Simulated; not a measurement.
## Run report: MoSi2N, single-point calculation

System: MoSi2N (slab, 8 atoms in the cell).
Method: DFT, LDA, plane waves, PAW, no spin polarisation.

The structure derives from an entry of the Crystallography Open Database. Figures and captions count atoms from 1; the log counts them from 0 in places.

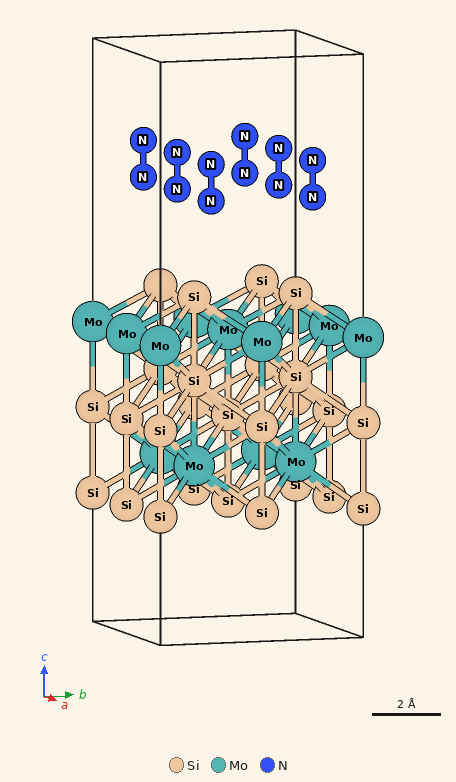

Fig. 1: The input geometry (ball-and-stick view of the 2 × 2 repeat of the cell, with the vacuum cut short, seen slightly off an axis). Near neighbours in the crystal (not all of them lie inside the picture): Si has 4 Mo at 2.56 to 2.60 Å and 1 Si at 2.50 to 2.58 Å; Mo has 9 Si at 2.55 to 2.60 Å; Si has 5 Mo at 2.55 to 2.60 Å and 5 Si at 2.50 to 2.59 Å; N has 1 N at 1.10 Å.

**Input**
```yaml
crystal:
  lattice:
    - [3.19007017, 0.0, 0.0]
    - [0.0, 3.19007017, 0.0]
    - [0.0, 0.0, 26.5908154018]
  atoms:
    - { symbol: Si, position: [0.0, 0.0, 0.3196592459] }
    - { symbol: Mo, position: [0.5, 0.5, 0.3681745578] }
    - { symbol: Si, position: [0.0, 0.0, 0.4166898695] }
    - { symbol: Si, position: [0.5, 0.5, 0.4642033696] }
    - { symbol: Mo, position: [0.0, 0.0, 0.5129277645] }
    - { symbol: Si, position: [0.5, 0.5, 0.5583944791] }
    - { symbol: "N", position: [0.0, 0.5, 0.673899991] }
    - { symbol: "N", position: [0.0, 0.5, 0.7153218576] }
basis:
  ecutwfc: 420
kpoints:
  mp_grid: { grid: [9, 9, 1] }
hamiltonian:
  xc: lda
scf:
  occupations: { method: gaussian, width: 0.1 }
output:
  forces: true
  eigenvalues: true
efield:
  axis: 3
  dipole_correction: true
  ramp_width: 0.04
```

Command:
```bash
dft run input.yaml --threads 1 --pin off --max-ram 2560MiB --backend cpu --events-out ev --progress --plain --runs-dir out
```

**What the program printed**
```
Engine: dft, x86_64-unknown-linux-gnu
Pseudopotentials: kind: paw
Pseudopotential: Si, paw, valence charge 4, recommended cutoff 420 eV (normal), Si.paw
Pseudopotential: Mo, paw, valence charge 14, recommended cutoff 420 eV (normal), Mo.paw
Pseudopotential: N, paw, valence charge 5, recommended cutoff 420 eV (normal), N.paw
Functional definition: SPW92
  exchange = slater_x
  correlation = pw_c
Crystal: 8 atoms, lattice volume = 270.603 Å³
Basis set: ecut = 420 eV, 5305 PW (Γ)
Bands: 35, of which v1, the nominal top of the filled ones, is band 27 counted from 1 (26 counted from 0)
Symmetry: 4 space group operations
Space group: Pmm2 (ITA 25), of the structure as read, at distance tolerance 6.5e-5 Å
k-points: 25 of 81
Non-local potential: Si, projectors of the file, l = 0: 2, l = 1: 2, l = 2: 2
Non-local potential: Mo, projectors of the file, l = 0: 3, l = 1: 2, l = 2: 2, l = 3: 1
Non-local potential: N, projectors of the file, l = 0: 2, l = 1: 2, l = 2: 1
PAW form: soft (Blöchl's): semilocal exchange-correlation on the pseudo side does not see the compensation charge
PAW frozen core: Si, regenerated for the run's functional, and the local potential with it (the file was generated under x = pbe(κ = 0.804, μ = 0.2195149727645171), c = pbe(β = 0.06672455060314922))
PAW frozen core: Mo, regenerated for the run's functional, and the local potential with it (the file was generated under x = pbe(κ = 0.804, μ = 0.2195149727645171), c = pbe(β = 0.06672455060314922))
PAW frozen core: N, regenerated for the run's functional, and the local potential with it (the file was generated under x = pbe(κ = 0.804, μ = 0.2195149727645171), c = pbe(β = 0.06672455060314922))
PAW one-centre angular grid: Si, 110 points (default); XC on 64 Gauss nodes
PAW one-centre angular grid: Mo, 590 points (default); XC on 64 Gauss nodes
PAW one-centre angular grid: N, 110 points (default); XC on 64 Gauss nodes
Initial density: superposition of atomic densities (neutral atoms: chi_scale 0, normalization atom), corrected by the library's trained network
Initial wavefunctions: pseudopotential atomic-orbital guess
Functional: x = slater, c = lda
SCF iter   1: F=—  HF=-12867.845299 eV  |F-HF|=—  |Δ(HF+E_count)|=         —  Δρ=6.34e-3  dr2=8.03e-1  ethr=1.77e-3  p=-0.072 e·Å  D=-4.82e-2 V/Å  ΔV_dip=1.28 eV  dr2_dipole=3.30e-2  V_vac-E_F(+/−)=6.61/5.33 eV  ⟨swp⟩=10.6  Hψ=5566  notcnv=0
efield: sawtooth ramp at fractional position 0.9975 (placed from the atoms, in the widest stretch of the axis that holds none; the zero of the levels goes with the place), width 0.0400; the density the first Hamiltonian is built on has a dipole p = -0.072 e·Å; the dipole correction subtracts the counter field D = -4.82e-2 V/Å, which shifts the + side's vacuum level by +1.28 eV against the − side's; the planar-averaged density in the ramp window peaks in size at 3.9e-5 e/Å³
preconditioner: auto → LDOS  [metal: Δε(μ)=0.031 eV  Ē_g=7.103 eV  σ=0.100 eV  W_gap=0.17  n_scr=36 (ndim 8)  ℏωp=13.5 eV  f_vac=0.504  D(μ)=3.73/eV (n_scr^D=12)  β→1.0]
SCF iter   2: F=—  HF=-12867.779371 eV  |F-HF|=—  |Δ(HF+E_count)|=   6.59e-2  Δρ=7.26e-3  dr2=2.43e-1  ethr=1.49e-3  p=0.007 e·Å  D=4.73e-3 V/Å  ΔV_dip=-0.13 eV  dr2_dipole=5.47e-2  V_vac-E_F(+/−)=4.68/4.81 eV  ⟨swp⟩=3.0  Hψ=1717  notcnv=0  defer=31
SCF iter   3: F=—  HF=-12867.782479 eV  |F-HF|=—  |Δ(HF+E_count)|=   3.11e-3  Δρ=8.57e-3  dr2=2.87e-1  ethr=4.50e-4  p=-0.045 e·Å  D=-3.00e-2 V/Å  ΔV_dip=0.80 eV  dr2_dipole=3.02e-3  V_vac-E_F(+/−)=5.61/4.81 eV  ⟨swp⟩=2.8  Hψ=1697  notcnv=0  defer=43
SCF iter   4: F=—  HF=-12867.740402 eV  |F-HF|=—  |Δ(HF+E_count)|=   4.21e-2  Δρ=2.06e-3  dr2=2.22e-2  ethr=4.50e-4  p=-0.030 e·Å  D=-1.99e-2 V/Å  ΔV_dip=0.53 eV  dr2_dipole=1.58e-6  V_vac-E_F(+/−)=5.30/4.77 eV  ⟨swp⟩=2.0  Hψ=1478  notcnv=0  defer=43
SCF iter   5: F=—  HF=-12867.737404 eV  |F-HF|=—  |Δ(HF+E_count)|=   3.00e-3  Δρ=5.80e-4  dr2=1.87e-3  ethr=4.11e-5  p=-0.026 e·Å  D=-1.72e-2 V/Å  ΔV_dip=0.46 eV  dr2_dipole=3.60e-5  V_vac-E_F(+/−)=5.18/4.73 eV  ⟨swp⟩=2.0  Hψ=894  notcnv=0  defer=43
SCF iter   6: F=—  HF=-12867.737216 eV  |F-HF|=—  |Δ(HF+E_count)|=   1.88e-4  Δρ=7.46e-5  dr2=2.34e-5  ethr=3.46e-6  p=-0.025 e·Å  D=-1.67e-2 V/Å  ΔV_dip=0.44 eV  dr2_dipole=1.07e-7  V_vac-E_F(+/−)=5.15/4.70 eV  ⟨swp⟩=2.0  Hψ=1260  notcnv=0  defer=42
SCF iter   7: F=—  HF=-12867.737261 eV  |F-HF|=—  |Δ(HF+E_count)|=   4.56e-5  Δρ=2.19e-5  dr2=3.43e-6  ethr=4.33e-8  p=-0.025 e·Å  D=-1.69e-2 V/Å  ΔV_dip=0.45 eV  dr2_dipole=6.14e-7  V_vac-E_F(+/−)=5.15/4.70 eV  ⟨swp⟩=2.6  Hψ=1278  notcnv=0  defer=42
SCF iter   8: F=—  HF=-12867.737261 eV  |F-HF|=—  |Δ(HF+E_count)|=   2.98e-8  Δρ=8.51e-6  dr2=4.58e-7  ethr=6.35e-9  p=-0.025 e·Å  D=-1.70e-2 V/Å  ΔV_dip=0.45 eV  dr2_dipole=9.90e-9  V_vac-E_F(+/−)=5.15/4.69 eV  ⟨swp⟩=2.3  Hψ=1272  notcnv=0  defer=42
SCF iter   9: F=-12867.737261 eV  HF=-12867.737261 eV  |F-HF|=6.40e-8  |Δ(HF+E_count)|=   1.75e-8  Δρ=2.98e-6  dr2=8.69e-8  ethr=1.85e-10  p=-0.025 e·Å  D=-1.70e-2 V/Å  ΔV_dip=0.45 eV  dr2_dipole=3.99e-9  V_vac-E_F(+/−)=5.15/4.69 eV  ⟨swp⟩=15.8  Hψ=5030  notcnv=0
SCF 1 converged in 9 iterations: F = -12867.737261 eV  dr2 = 8.69e-8
  greatest PAW one-centre occupation: 0.999 electrons in one spin orbital (limit 2), on the Mo atom at site 4 (counted from 0), in its partial waves of l = 0
SCF converged after 9 iterations
Free energy (F): -12867.737261 eV
Harris-Foulkes:  -12867.737261 eV  (|F-HF|=6.40e-8)
Internal energy: -12867.716265 eV  (E = F + TS)
E sigma→0 (E₀):  -12867.726763 eV
Entropy (-TS):   -0.020996 eV (-2.625 meV/atom)
Fermi energy:    1.997704 eV
Dipole field:    D = -0.016929 V/Å  (p = -0.025316 e·Å, saw-weighted, corrected)
Work function:   Φ+ = 5.1442 eV   Φ− = 4.6940 eV
Levels:          The Fermi level and band energies are counted from a zero that moves with the ramp; work functions are not
--- Per-component energies (eV) ---
  E_band       = -773.775733
  E_kinetic    = 1307.467723
  E_local      = -42866.354042  (includes V_loc(G=0)·N_el)
  E_nonlocal   = 502.022779
  E_hartree    = 20713.523674
  E_xc         = -701.892325
  E_vxc        = -796.262856  (∫ρ·V_xc dr)
  E_paw        = -8359.479518  (= ΣΔE_a)
  E_vpaw       = -346.956032  (= ΣTr[D̂ρ^β])
  E_aug_tail   = 0.000225  (compensation charges beyond the density's cutoff)
  E_efield     = 0.000214  (sawtooth field / dipole correction)
  E_vefield    = -0.732042  (∫n·V_field dr)
  E_ewald      = 16535.551959
  E_core_change = 1.443043  (= ΣΔE_core)
  E_smearing   = -0.020996  (= −TS)
  E_closure    = 0.000000  (closes the sum)
  Σ components = -12867.737261   (vs F -12867.737261, Δ=0.00e0)
--- Forces (eV/Å), atoms counted from 1 ---
  atom   1  Si     0.00000000     0.00000000     0.75516714
  atom   2  Mo     0.00000000     0.00000000    -0.20579863
  atom   3  Si     0.00000000     0.00000000    -0.31815598
  atom   4  Si     0.00000000     0.00000000     0.04315628
  atom   5  Mo     0.00000000     0.00000000    -0.07427460
  atom   6  Si     0.00000000     0.00000000    -0.12451380
  atom   7  N      0.00000000     0.00000000     0.79708446
  atom   8  N      0.00000000     0.00000000    -0.87256130
  max |Σ_I F_I| component: 1.04e-4 eV/Å
--- Band table (eV; the first three rows and the last of 25) ---
  k-point 0: bands = ["-58.3455", "-58.3425", "-32.5534", "-32.5319", "-32.5079", "-32.4799", "-32.4760", "-32.4755", "-21.7172", "-10.7931", "-8.5874", "-7.3471", "-7.0426", "-4.7618", "-4.7559", "-4.5226", "-3.9275", "-2.8286", "-1.2985", "-1.0030", "-0.0466", "-0.0420", "0.2867", "1.3854", "1.3931", "2.5572", "2.7069", "2.8574", "3.2287", "3.2293", "3.8911", "4.9878", "4.9987", "5.0959", "5.1018"]
  k-point 1: bands = ["-58.3432", "-58.3402", "-32.5494", "-32.5403", "-32.5283", "-32.5078", "-32.4768", "-32.4725", "-21.7033", "-10.6092", "-8.3887", "-7.2849", "-6.9322", "-5.0037", "-4.7419", "-4.3914", "-3.8999", "-2.6962", "-1.5475", "-1.0042", "-0.3916", "0.0476", "0.1847", "1.1087", "1.4278", "1.8136", "2.0041", "2.8137", "3.2586", "3.9167", "4.0848", "4.4559", "4.8265", "5.0556", "5.8628"]
  k-point 2: bands = ["-58.3375", "-58.3344", "-32.6221", "-32.5880", "-32.5385", "-32.5192", "-32.4688", "-32.4648", "-21.6678", "-10.0720", "-7.8288", "-7.1433", "-6.5926", "-5.4052", "-4.7069", "-4.3636", "-3.9618", "-2.4652", "-2.3043", "-1.2520", "-0.6761", "0.0525", "0.1904", "0.6111", "0.8446", "1.1154", "1.7253", "2.7274", "3.1242", "3.7164", "4.0066", "4.2850", "5.0416", "5.1231", "5.6322"]
  k-point 24: bands = ["-58.3086", "-58.3052", "-32.7310", "-32.7027", "-32.6957", "-32.6946", "-32.4902", "-32.4742", "-21.4921", "-7.0599", "-6.7675", "-6.6095", "-5.7474", "-5.7301", "-4.7426", "-4.1586", "-3.4883", "-3.1968", "-2.2910", "-1.6133", "-1.5925", "-1.5493", "-1.1841", "0.1202", "0.4455", "0.5426", "0.6201", "2.9782", "3.1525", "3.8352", "3.8945", "4.3216", "4.5332", "5.1939", "6.1897"]
```

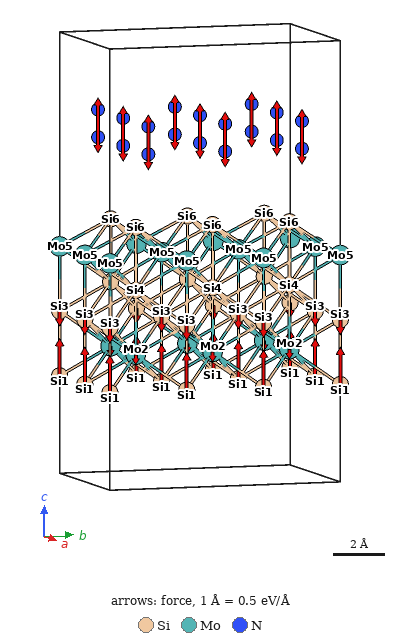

Fig. 2: Forces on the atoms as red arrows (ball-and-stick view of the 2 × 3 repeat of the cell, with the vacuum cut short, seen slightly off an axis; atoms are numbered from 1 in the order of the input); the smallest are left out. The largest act on N8 (0.87 eV/Å); N7 (0.80 eV/Å); Si1 (0.76 eV/Å); Si3 (0.32 eV/Å). The geometry is not a stationary point of this energy.

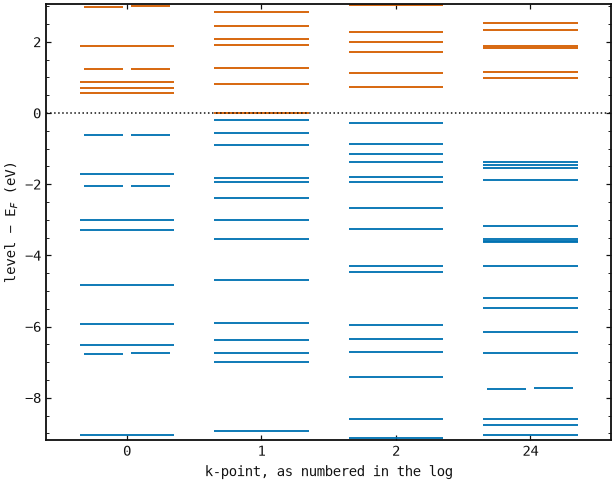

Fig. 3: Kohn–Sham levels near the Fermi level (dotted) at the few k-points that the log prints; levels within 0.02 eV of each other stand side by side. The system is metallic on the full mesh.

**Results in brief**

```tsv
quantity	value
outcome	converged
electrons treated	54
free energy	−12867.7373 eV
Fermi energy	1.998 eV
gap on the k-point mesh	none (metallic)
largest force (length of the vector)	0.873 eV/Å
hardware	1 thread of Intel Xeon (Sapphire Rapids), 32 GiB of memory available, shared host
wall time	16 s
peak memory	0.55 GiB
```

Settings chosen away from the usual ones: hamiltonian.xc set to lda (from pbesol).
